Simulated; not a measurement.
**Effective band structure of TmPd3**

Aim: the bands of TmPd3 unfolded onto the small cell's zone, to see what the superstructure does to them. Spin–orbit coupling is left out of the bands unless a step names it.

Calculated with an electronic-structure code; DFT, LDA+U, plane-wave PAW, default files, scalar-relativistic.

In doubt: a part-filled 4f shell, where there is one, can sit in one of many states, so energies may not be the lowest and differences between runs may mislead; derivatives with an open 4f shell can jump between states, which bears on forces and vibrations.

### Step 1. Set-up

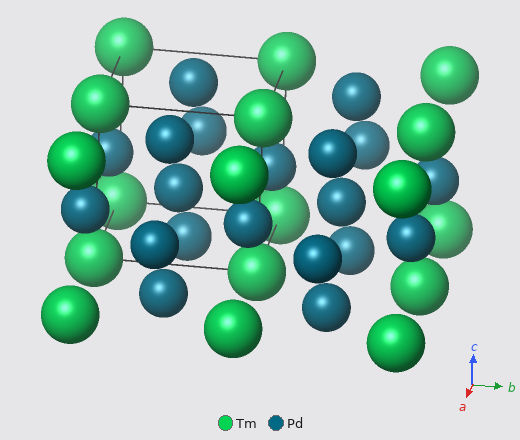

Start, viewed slightly off an axis; thulium green, palladium blue. 2×2×1 cells are drawn. Some periodic images of atoms are drawn too.

### Step 2. Effective bands

The supercell folds the bands of 4 small cells together. Projecting each state on the small cell's wave vectors undoes that and gives the initial-state part of what angle-resolved photoemission maps, without matrix elements.

Contents of input.yaml:

```yaml
crystal:
  lattice:
    - [4.038, 0.0, 0.0]
    - [0.0, 4.038, 0.0]
    - [0.0, 0.0, 4.038]
  atoms:
    - { symbol: Tm, position: [0.0, 0.0, 0.0], spin: 2.0 }
    - { symbol: Pd, position: [0.5, 0.5, 0.0] }
    - { symbol: Pd, position: [0.5, 0.0, 0.5] }
    - { symbol: Pd, position: [0.0, 0.5, 0.5] }
magnetization:
  spin_polarized: true
kpoints:
  mp_grid: { grid: [8, 8, 8] }
  band_path:
    path:
      - [[0.0, 0.0, 0.0], [0.0, 0.5, 0.0], [0.5, 0.5, 0.0], [0.0, 0.0, 0.0], [0.5, 0.5, 0.5], [0.0, 0.5, 0.0]]
      - [[0.5, 0.5, 0.5], [0.5, 0.5, 0.0]]
    npoints: 8
scf:
  occupations: { method: fermi_dirac, width: 0.05 }
  n_extra_bands: 10
hamiltonian:
  xc: lda
  pseudopotentials: { kind: paw }
  hubbard: [{ species: Tm, l: f, u_eff: 6 }]
output:
  forces: true
  stress: true
  dos:
    projected: true
    de: 0.05
    e_range: [-30, 12]
    nscf_kmesh: { grid: [12, 12, 12] }
  fatbands: true
  eigenstates:
    kpoints:
      - [0.0, 0.0, 0.0]
      - [0.0, 0.08333333, 0.0]
      - [0.0, 0.16666667, 0.0]
      - [0.0, 0.25, 0.0]
      - [0.0, 0.33333333, 0.0]
      - [0.0, 0.41666667, 0.0]
      # [... 44 more points ...]
      - [0.16666667, 0.0, 0.0]
      - [0.08333333, 0.0, 0.0]
    e_range: [-9.0, 4.0]
    unfold: { supercell_matrix: [[-1, 1, 1], [1, -1, 1], [1, 1, -1]] }
```

Run with:

```console
dft run input.yaml --threads 4 --pin off --max-ram 10240MiB --backend cpu --events-out ev --progress --plain --runs-dir out
```

Numbers of over 12 decimals in the logs are rounded to 6 here.

Log:

```text
Tm: projections on atomic orbitals take those of the free atom [Kr 4d10] 4f13 5s2 5p6 5d0 6s2, of charge +0.00 (hamiltonian.pseudopotentials.projection_atoms); the dataset's partial waves leave at most 2.0e-4 of an orbital's norm unspanned inside its sphere
Pd: projections on atomic orbitals take those of the free atom [Ar 3d10] 4s2 4p6 4d10, of charge +0.00 (hamiltonian.pseudopotentials.projection_atoms); the dataset's partial waves leave at most 1.0e-5 of an orbital's norm unspanned inside its sphere
scf.n_extra_bands = 10 over 39 filled bands (N_el = 77.0): the run solves 49 bands
Engine: dft, x86_64-unknown-linux-gnu
Pseudopotentials: kind: paw
Pseudopotential: Tm, paw, valence charge 23, recommended cutoff 420 eV (normal), Tm.paw
Pseudopotential: Pd, paw, valence charge 18, recommended cutoff 420 eV (normal), Pd.paw
Functional definition: SPW92
  exchange = slater_x
  correlation = pw_c
Crystal: 4 atoms, lattice volume = 65.841 Å³
Basis set: ecut = 420 eV, 1309 PW (Γ)
Bands: 49, of which v1, the nominal top of the filled ones, is band 39 counted from 1 (38 counted from 0)
Symmetry: 48 space group operations
Space group: Pm-3m (ITA 221), of the structure as read, at distance tolerance 4.0e-5 Å
Magnetic group: BNS 221.92 (UNI 1594), of the structure as read, at distance tolerance 4.0e-5 Å
k-points: 35 of 512
Non-local potential: Tm, projectors of the file, l = 0: 3, l = 1: 2, l = 2: 2, l = 3: 3
Non-local potential: Pd, projectors of the file, l = 0: 2, l = 1: 2, l = 2: 2, l = 3: 1
PAW form: soft (Blöchl's): semilocal exchange-correlation on the pseudo side does not see the compensation charge
PAW frozen core: Tm, regenerated for the run's functional, and the local potential with it (the file was generated under x = pbe(κ = 0.804, μ = 0.219515), c = pbe(β = 0.066725))
PAW frozen core: Pd, regenerated for the run's functional, and the local potential with it (the file was generated under x = pbe(κ = 0.804, μ = 0.219515), c = pbe(β = 0.066725))
PAW one-centre angular grid: Tm, 590 points (default); XC on 64 Gauss nodes
PAW one-centre angular grid: Pd, 590 points (default); XC on 64 Gauss nodes
Initial density: superposition of atomic densities (chi_scale 0.1, normalization cell, long waves kept (reshape's long-wave potential 0.00 eV rms))
Initial wavefunctions: pseudopotential atomic-orbital guess
Functional: x = slater, c = lda
SCF iter   1: F=—  HF=-33247.352496 eV  |F-HF|=—  |Δ(HF+E_count)|=         —  Δρ=2.52e-1 (↑2.30e-1 ↓2.52e-1)  dr2=2.80e2  dr2_m=1.56e0  M=1.336 μB ∫|m|=1.374 μB  β_m=0.30  ethr=3.10e-3  ⟨swp⟩=5.7  Hψ=13799  notcnv=0  defer=7
preconditioner: auto → Kerker (q_TF=auto, 2.800 Å⁻¹)  [metal: Δε(μ)=0.027 eV  Ē_g=12.388 eV  σ=0.050 eV  W_gap=0.13  n_scr=26 (ndim 8)  ℏωp=32.7 eV  f_vac=0.000  D(μ)=3.43/eV (n_scr^D=26)]
spin=Collinear: Kerker preconditioning applied to the charge; magnetization (m = ρ↑ − ρ↓) channel mixes plain (no charge-response kernel on spin).
SCF iter   2: F=—  HF=-33218.737387 eV  |F-HF|=—  |Δ(HF+E_count)|=    2.86e1  Δρ=3.83e-2 (↑3.83e-2 ↓3.71e-2)  dr2=3.32e0  dr2_m=2.42e-3  M=1.827 μB ∫|m|=1.827 μB  β_m=0.31  ethr=3.10e-3  ⟨swp⟩=3.3  Hψ=9358  notcnv=0  defer=4
SCF iter   3: F=—  HF=-33217.766829 eV  |F-HF|=—  |Δ(HF+E_count)|=   9.71e-1  Δρ=2.22e-2 (↑2.17e-2 ↓2.22e-2)  dr2=1.16e0  dr2_m=7.92e-3  M=1.773 μB ∫|m|=1.773 μB  β_m=0.33  ethr=3.10e-3  ⟨swp⟩=2.4  Hψ=6239  notcnv=0
SCF iter   4: F=—  HF=-33217.524669 eV  |F-HF|=—  |Δ(HF+E_count)|=   2.42e-1  Δρ=1.84e-2 (↑1.45e-2 ↓1.84e-2)  dr2=3.60e-1  dr2_m=1.60e-2  M=1.867 μB ∫|m|=1.867 μB  β_m=0.64  ethr=1.51e-3  ⟨swp⟩=1.8  Hψ=4627  notcnv=0  defer=1
SCF iter   5: F=—  HF=-33217.731853 eV  |F-HF|=—  |Δ(HF+E_count)|=   2.07e-1  Δρ=3.13e-2 (↑5.59e-3 ↓3.13e-2)  dr2=5.02e-1  dr2_m=1.24e-1  M=2.023 μB ∫|m|=2.023 μB  β_m=0.70  ethr=4.67e-4  ⟨swp⟩=2.3  Hψ=6300  notcnv=0
SCF iter   6: F=—  HF=-33217.973188 eV  |F-HF|=—  |Δ(HF+E_count)|=   2.41e-1  Δρ=1.02e-2 (↑9.41e-3 ↓1.02e-2)  dr2=1.21e-1  dr2_m=2.64e-3  M=2.016 μB ∫|m|=2.060 μB  β_m=0.68  ethr=4.67e-4  ⟨swp⟩=3.4  Hψ=7837  notcnv=0
SCF iter   7: F=—  HF=-33217.927229 eV  |F-HF|=—  |Δ(HF+E_count)|=   4.60e-2  Δρ=8.97e-3 (↑2.56e-3 ↓8.97e-3)  dr2=6.70e-2  dr2_m=1.04e-2  M=2.019 μB ∫|m|=2.071 μB  β_m=0.84  ethr=1.57e-4  ⟨swp⟩=2.9  Hψ=7622  notcnv=0
SCF iter   8: F=—  HF=-33217.938502 eV  |F-HF|=—  |Δ(HF+E_count)|=   1.13e-2  Δρ=4.76e-3 (↑9.44e-4 ↓4.76e-3)  dr2=2.19e-2  dr2_m=3.00e-3  M=2.022 μB ∫|m|=2.050 μB  β_m=0.92  ethr=8.70e-5  ⟨swp⟩=2.6  Hψ=6302  notcnv=0
SCF iter   9: F=—  HF=-33217.945816 eV  |F-HF|=—  |Δ(HF+E_count)|=   7.31e-3  Δρ=1.96e-3 (↑3.63e-4 ↓1.96e-3)  dr2=4.35e-3  dr2_m=5.09e-4  M=2.023 μB ∫|m|=2.030 μB  β_m=0.96  ethr=2.84e-5  ⟨swp⟩=2.1  Hψ=7058  notcnv=0
SCF iter  10: F=—  HF=-33217.949915 eV  |F-HF|=—  |Δ(HF+E_count)|=   4.10e-3  Δρ=1.24e-3 (↑1.44e-4 ↓1.24e-3)  dr2=8.05e-4  dr2_m=2.57e-4  M=2.020 μB ∫|m|=2.020 μB  β_m=0.88  ethr=5.65e-6  ⟨swp⟩=2.0  Hψ=6385  notcnv=0
SCF iter  11: F=—  HF=-33217.950652 eV  |F-HF|=—  |Δ(HF+E_count)|=   7.37e-4  Δρ=5.00e-4 (↑3.85e-5 ↓5.00e-4)  dr2=1.43e-4  dr2_m=3.72e-5  M=2.019 μB ∫|m|=2.019 μB  β_m=0.94  ethr=1.04e-6  ⟨swp⟩=2.0  Hψ=5774  notcnv=0
SCF iter  12: F=—  HF=-33216.344230 eV  |F-HF|=—  |Δ(HF+E_count)|=         —  Δρ=1.39e-1 (↑7.74e-2 ↓1.39e-1)  dr2=2.29e0  dr2_m=7.04e0  M=0.445 μB ∫|m|=0.656 μB  β_m=0.94  ethr=1.86e-7  ⟨swp⟩=2.2  Hψ=6120  notcnv=0
Mixer restart at iter 12: flushing history
SCF iter  13: F=—  HF=-33218.428582 eV  |F-HF|=—  |Δ(HF+E_count)|=    2.08e0  Δρ=1.65e-2 (↑1.65e-2 ↓1.33e-2)  dr2=3.57e-1  dr2_m=4.87e-3  M=0.539 μB ∫|m|=0.751 μB  β_m=0.92  ethr=1.86e-7  ⟨swp⟩=8.3  Hψ=19923  notcnv=0
SCF iter  14: F=—  HF=-33221.548872 eV  |F-HF|=—  |Δ(HF+E_count)|=    3.12e0  Δρ=9.11e-2 (↑9.11e-2 ↓3.58e-2)  dr2=8.24e0  dr2_m=5.03e-1  M=0.949 μB ∫|m|=1.083 μB  β_m=0.62  ethr=1.86e-7  ⟨swp⟩=6.0  Hψ=18036  notcnv=0  recentre
SCF iter  15: F=—  HF=-33217.515092 eV  |F-HF|=—  |Δ(HF+E_count)|=    4.03e0  Δρ=2.81e-2 (↑2.81e-2 ↓6.97e-3)  dr2=8.36e-1  dr2_m=7.26e-2  M=0.793 μB ∫|m|=0.971 μB  β_m=0.48  ethr=1.86e-7  ⟨swp⟩=8.4  Hψ=19870  notcnv=0
SCF iter  16: F=—  HF=-33217.497666 eV  |F-HF|=—  |Δ(HF+E_count)|=   1.74e-2  Δρ=2.07e-2 (↑2.07e-2 ↓8.88e-3)  dr2=3.13e-1  dr2_m=4.78e-2  M=0.930 μB ∫|m|=1.042 μB  β_m=0.57  ethr=1.86e-7  ⟨swp⟩=7.0  Hψ=17431  notcnv=0
SCF iter  17: F=—  HF=-33217.442585 eV  |F-HF|=—  |Δ(HF+E_count)|=   5.51e-2  Δρ=1.71e-2 (↑1.71e-2 ↓4.85e-3)  dr2=1.64e-1  dr2_m=2.81e-2  M=0.956 μB ∫|m|=1.055 μB  β_m=0.55  ethr=1.86e-7  ⟨swp⟩=4.1  Hψ=12222  notcnv=0  defer=1
SCF iter  18: F=—  HF=-33217.512012 eV  |F-HF|=—  |Δ(HF+E_count)|=   6.94e-2  Δρ=8.59e-3 (↑8.59e-3 ↓2.28e-3)  dr2=3.79e-2  dr2_m=1.60e-2  M=0.965 μB ∫|m|=1.045 μB  β_m=0.62  ethr=1.86e-7  ⟨swp⟩=6.0  Hψ=14631  notcnv=0
SCF iter  19: F=—  HF=-33217.525166 eV  |F-HF|=—  |Δ(HF+E_count)|=   1.32e-2  Δρ=6.62e-3 (↑6.62e-3 ↓5.04e-3)  dr2=3.81e-3  dr2_m=2.03e-2  M=1.029 μB ∫|m|=1.068 μB  β_m=0.80  ethr=1.86e-7  ⟨swp⟩=3.8  Hψ=9753  notcnv=0
SCF iter  20: F=—  HF=-33217.538679 eV  |F-HF|=—  |Δ(HF+E_count)|=   1.35e-2  Δρ=3.85e-3 (↑3.85e-3 ↓3.23e-3)  dr2=2.48e-4  dr2_m=7.54e-3  M=1.094 μB ∫|m|=1.094 μB  β_m=0.90  ethr=1.86e-7  ⟨swp⟩=3.0  Hψ=7930  notcnv=0
SCF iter  21: F=—  HF=-33217.545084 eV  |F-HF|=—  |Δ(HF+E_count)|=   6.41e-3  Δρ=1.88e-3 (↑1.26e-3 ↓1.88e-3)  dr2=2.82e-4  dr2_m=1.47e-3  M=1.146 μB ∫|m|=1.146 μB  β_m=0.95  ethr=1.86e-7  ⟨swp⟩=2.5  Hψ=5716  notcnv=0
SCF iter  22: F=—  HF=-33217.546304 eV  |F-HF|=—  |Δ(HF+E_count)|=   1.22e-3  Δρ=1.81e-3 (↑4.85e-4 ↓1.81e-3)  dr2=1.02e-3  dr2_m=7.76e-4  M=1.165 μB ∫|m|=1.166 μB  β_m=0.80  ethr=1.86e-7  ⟨swp⟩=3.2  Hψ=7990  notcnv=0
Symmetry: 16 space group operations
k-points: 75 of 512
Initial density: handed on by an earlier stage of this run
SCF iter   1: F=—  HF=-33217.972246 eV  |F-HF|=—  |Δ(HF+E_count)|=         —  Δρ=1.49e-2 (↑1.78e-4 ↓1.49e-2)  dr2=3.19e-2  dr2_m=3.39e-2  M=2.018 μB ∫|m|=2.028 μB  ethr=1.30e-6  ⟨swp⟩=7.5  Hψ=44333  notcnv=0  defer=316
iteration 1: the SCF starts in the orbital order of the open f shells that the search before it chose, by its bands or by converging an SCF in each of two, with that order's moments; the next order that was found lies 400 meV higher
preconditioner: auto → Kerker (q_TF=auto, 2.800 Å⁻¹)  [metal: Δε(μ)=0.065 eV  Ē_g=11.726 eV  σ=0.050 eV  W_gap=0.30  n_scr=26 (ndim 8)  ℏωp=32.7 eV  f_vac=0.000  D(μ)=1.96/eV (n_scr^D=18)]
spin=Collinear: Kerker preconditioning applied to the charge; magnetization (m = ρ↑ − ρ↓) channel mixes plain (no charge-response kernel on spin).
SCF iter   2: F=—  HF=-33218.023983 eV  |F-HF|=—  |Δ(HF+E_count)|=   5.17e-2  Δρ=9.61e-3 (↑5.79e-3 ↓9.61e-3)  dr2=2.05e-1  dr2_m=3.30e-3  M=2.016 μB ∫|m|=2.029 μB  β_m=0.30  ethr=1.30e-6  ⟨swp⟩=4.8  Hψ=26150  notcnv=0
SCF iter   3: F=—  HF=-33217.982909 eV  |F-HF|=—  |Δ(HF+E_count)|=   4.11e-2  Δρ=1.80e-3 (↑1.57e-3 ↓1.80e-3)  dr2=1.88e-2  dr2_m=5.11e-5  M=2.019 μB ∫|m|=2.030 μB  β_m=0.31  ethr=1.30e-6  ⟨swp⟩=4.2  Hψ=21258  notcnv=0  defer=211
SCF iter   4: F=—  HF=-33217.979921 eV  |F-HF|=—  |Δ(HF+E_count)|=   2.99e-3  Δρ=1.03e-3 (↑9.94e-4 ↓1.03e-3)  dr2=7.04e-3  dr2_m=6.53e-6  M=2.021 μB ∫|m|=2.032 μB  β_m=0.42  ethr=1.30e-6  ⟨swp⟩=2.0  Hψ=11447  notcnv=0  defer=212
SCF iter   5: F=—  HF=-33217.978196 eV  |F-HF|=—  |Δ(HF+E_count)|=   1.73e-3  Δρ=6.97e-4 (↑5.16e-4 ↓6.97e-4)  dr2=1.01e-3  dr2_m=7.27e-5  M=2.021 μB ∫|m|=2.032 μB  β_m=0.60  ethr=1.30e-6  ⟨swp⟩=2.0  Hψ=11741  notcnv=0  defer=212
SCF iter   6: F=—  HF=-33217.978207 eV  |F-HF|=—  |Δ(HF+E_count)|=   1.11e-5  Δρ=7.74e-4 (↑2.10e-4 ↓7.74e-4)  dr2=2.92e-4  dr2_m=8.41e-5  M=2.021 μB ∫|m|=2.031 μB  β_m=0.80  ethr=1.30e-6  ⟨swp⟩=2.2  Hψ=11650  notcnv=0  defer=212
SCF iter   7: F=—  HF=-33217.978348 eV  |F-HF|=—  |Δ(HF+E_count)|=   1.41e-4  Δρ=4.33e-4 (↑4.02e-4 ↓4.33e-4)  dr2=5.72e-4  dr2_m=9.99e-7  M=2.021 μB ∫|m|=2.031 μB  β_m=0.64  ethr=3.79e-7  ⟨swp⟩=2.0  Hψ=12429  notcnv=0  defer=212
SCF iter   8: F=—  HF=-33217.978264 eV  |F-HF|=—  |Δ(HF+E_count)|=   8.46e-5  Δρ=9.95e-5 (↑5.21e-5 ↓9.95e-5)  dr2=1.30e-5  dr2_m=1.53e-6  M=2.021 μB ∫|m|=2.031 μB  β_m=0.79  ethr=3.79e-7  ⟨swp⟩=2.0  Hψ=9440  notcnv=0  defer=212
SCF iter   9: F=—  HF=-33217.978274 eV  |F-HF|=—  |Δ(HF+E_count)|=   9.76e-6  Δρ=4.38e-5 (↑1.57e-5 ↓4.38e-5)  dr2=2.42e-6  dr2_m=2.36e-7  M=2.021 μB ∫|m|=2.032 μB  β_m=0.90  ethr=1.69e-8  ⟨swp⟩=2.5  Hψ=12021  notcnv=0  defer=212
SCF iter  10: F=—  HF=-33217.978274 eV  |F-HF|=—  |Δ(HF+E_count)|=   1.30e-7  Δρ=1.50e-5 (↑5.17e-6 ↓1.50e-5)  dr2=1.84e-7  dr2_m=3.01e-8  M=2.021 μB ∫|m|=2.032 μB  β_m=0.95  ethr=3.15e-9  ⟨swp⟩=2.0  Hψ=12341  notcnv=0  defer=212
SCF iter  11: F=-33217.978274 eV  HF=-33217.978274 eV  |F-HF|=2.92e-9  |Δ(HF+E_count)|=   2.53e-8  Δρ=3.48e-6 (↑1.31e-6 ↓3.48e-6)  dr2=1.15e-8  dr2_m=1.90e-9  M=2.021 μB ∫|m|=2.032 μB  ethr=1.30e-10  ⟨swp⟩=10.4  Hψ=36122  notcnv=0
SCF 1 converged in 11 iterations: F = -33217.978274 eV  dr2 = 1.15e-8
  greatest PAW one-centre occupation: 0.998 electrons in one spin orbital (limit 2), on the Pd atom at site 1 (counted from 0), in its partial waves of l = 0
NSCF: frozen V_eff on 50 k-points
NSCF: frozen V_eff on 196 k-points
[...]
SCF converged after 33 iterations (22 of them in the search for the orbital order of the open f shells)
Magnetization: 2.0211 μB (39.5105 up, 37.4895 down)
Absolute magnetization: 2.0245 μB (∫|ρ↑−ρ↓|, with the PAW one-centre terms)
Spin contamination: 0.0373 ħ² per cell (⟨S²⟩ above its minimum at these occupations)
Per-site moments (μB) at R_I (Å): [(1.951506, 1.177810), (0.022664, 1.177810), (0.013687, 1.177810), (0.013687, 1.177810)]
Free energy (F): -33217.978274 eV
Harris-Foulkes:  -33217.978274 eV  (|F-HF|=2.92e-9)
Internal energy: -33217.961562 eV  (E = F + TS)
E sigma→0 (E₀):  -33217.969918 eV
Entropy (-TS):   -0.016712 eV (-4.178 meV/atom)
Fermi energy:    18.753877 eV
--- Per-component energies (eV) ---
  E_band       = -358.360012
  E_kinetic    = 1919.051727
  E_local      = -10494.652538  (includes V_loc(G=0)·N_el)
  E_nonlocal   = 2098.834770
  E_hartree    = 4287.043097
  E_xc         = -679.383159
  E_vxc        = -844.057556  (∫ρ·V_xc dr)
  E_hubbard    = 0.288186  (on-site DFT+U / exact-exchange correction)
  E_vhub       = -35.594649  (the Hubbard potential's part of the band-sum identity)
  E_paw        = -18160.606963  (= ΣΔE_a)
  E_vpaw       = -1576.023847  (= ΣTr[D̂ρ^β])
  E_aug_tail   = 0.000485  (compensation charges beyond the density's cutoff)
  E_ewald      = -12192.607142
  E_core_change = 4.069975  (= ΣΔE_core)
  E_smearing   = -0.016712  (= −TS)
  E_closure    = -0.000000  (closes the sum)
  Σ components = -33217.978274   (vs F -33217.978274, Δ=0.00e0)
--- Forces (eV/Å), atoms counted from 1 ---
  atom   1  Tm    -0.00000000     0.00000000     0.00000000
  atom   2  Pd     0.00000000     0.00000000     0.00000000
  atom   3  Pd     0.00000000    -0.00000000     0.00000000
  atom   4  Pd     0.00000000    -0.00000000     0.00000000
  max |Σ_I F_I| component: 5.98e-29 eV/Å
--- Stress (GPa, compression-positive) ---
       -5.969570       0.000000       0.000000
        0.000000      -5.969570       0.000000
        0.000000       0.000000      -5.843851
  P = ⅓ Tr σ = -5.9277 GPa (-59.277 kbar)
--- Band table (eV; the first three rows and the last of 150) ---
  k-point 0 ↑: bands = [... 35 lower, 18.3815, 18.8262, 18.8262, 18.8309, 22.4509, 22.4535, 22.4535, 22.7624, ... 6 higher]
  k-point 1 ↑: bands = [... 35 lower, 18.2790, 18.5017, 18.5017, 18.8312, 21.1788, 22.4020, 22.4020, 22.7361, ... 6 higher]
  k-point 2 ↑: bands = [... 35 lower, 17.7870, 17.8489, 18.0178, 18.8320, 19.5189, 22.0268, 22.0268, 22.4568, ... 6 higher]
  k-point 74 ↓: bands = [... 35 lower, 18.5067, 19.0911, 19.0911, 19.6655, 20.6730, 20.6876, 20.6876, 21.7911, ... 6 higher]
Occupation matrices written to <dir>
```

Wall time 77 s (4 threads of Intel Xeon 6975P-C (Granite Rapids), shared host); peak memory 1.2 GiB.

This step gave:

```
free energy                                    : -33217.9783 eV
energy at zero smearing                        : -33217.9699 eV
smearing term TS                               : 0.01671 eV
Fermi energy                                   : 18.75 eV
magnetization                                  : 2.021 μB
absolute magnetization                         : 2.024 μB
site moments                                   : 1.952, 0.02266, 0.01369, 0.01369 μB
symmetry operations                            : 16
pressure                                       : -5.928 GPa
zero of energy                                 : Fermi level
share of occupied states in no projected shell : 0.0118 of the occupied states in the window
DOS at the Fermi level                         : 2.464 states/eV/cell
```

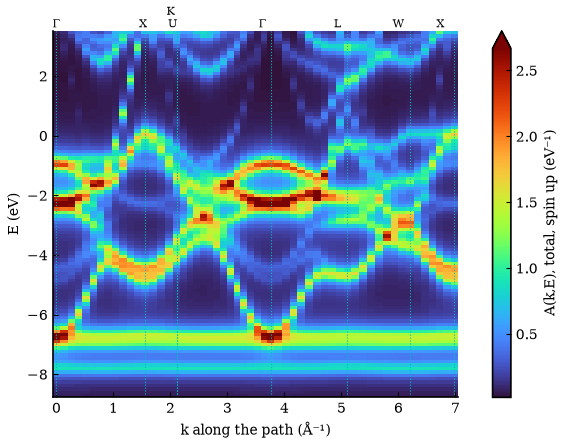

A(k,E), total, spin up over k along the path and E. Zero: Fermi level.

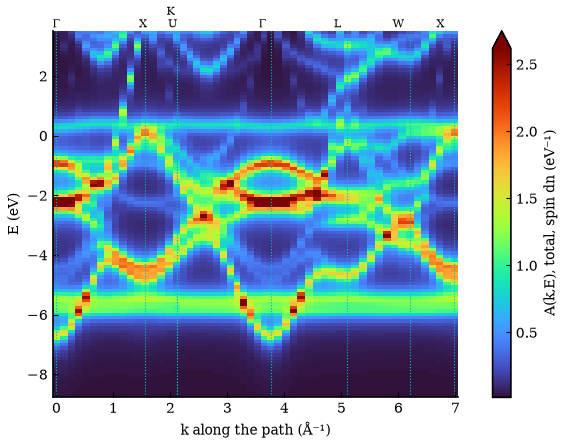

A(k,E), total, spin dn over k along the path and E. Zero: Fermi level.

The electronic bands at the labelled points (eV, zero at the Fermi level; # counts the bands kept):

```
    point  up #21  up #22  up #23  up #24  down #19  down #20  down #21  down #22
        Γ    0.06    0.06    0.06    3.68      0.06      0.06      0.07      0.30
        X   -1.52   -1.49   -0.79    0.06     -1.55     -1.47     -0.83      0.07
        M   -1.78   -1.46   -1.29   -0.88     -1.82     -1.41     -1.28     -0.80
        Γ    0.06    0.06    0.06    3.68      0.06      0.06      0.07      0.30
        R   -0.27   -0.27    0.87    1.81     -0.27     -0.26      0.32      0.32
        X   -1.52   -1.49   -0.79    0.06     -1.55     -1.47     -0.83      0.07
jump to R   -0.27   -0.27    0.87    1.81     -0.27     -0.26      0.32      0.32
        M   -1.78   -1.46   -1.29   -0.88     -1.82     -1.41     -1.28     -0.80
```

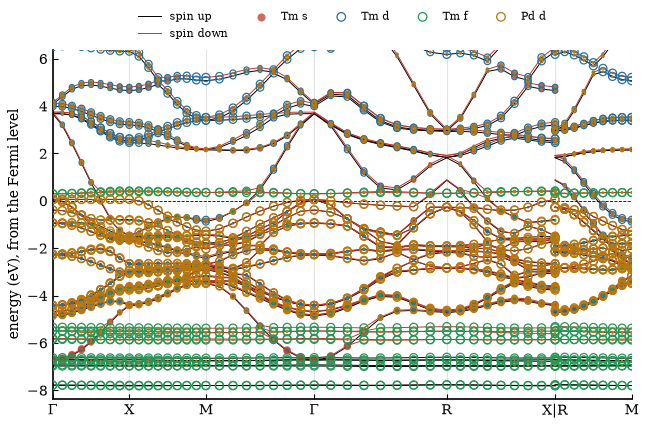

Electronic bands along the path; the two colours are the two spins; dots are coloured as in the legend, and their area grows with the weight.

(Continued in part 2 of 2.)

[Logs are printed without paths, hosts, clocks, repeated set-up lines and the standing remarks that a program may print on its own settings, such as how far it seeks lower states.]

[Hosts, paths, dates, database ids (printed as entryN), source tags and the programs' standing remarks are cut or masked in the printed files.]

[Maps of the electrostatic potential energy from the program leave out the sawtooth potential of an applied field or a dipole correction, so their vacuum need not be flat; work functions include it.]
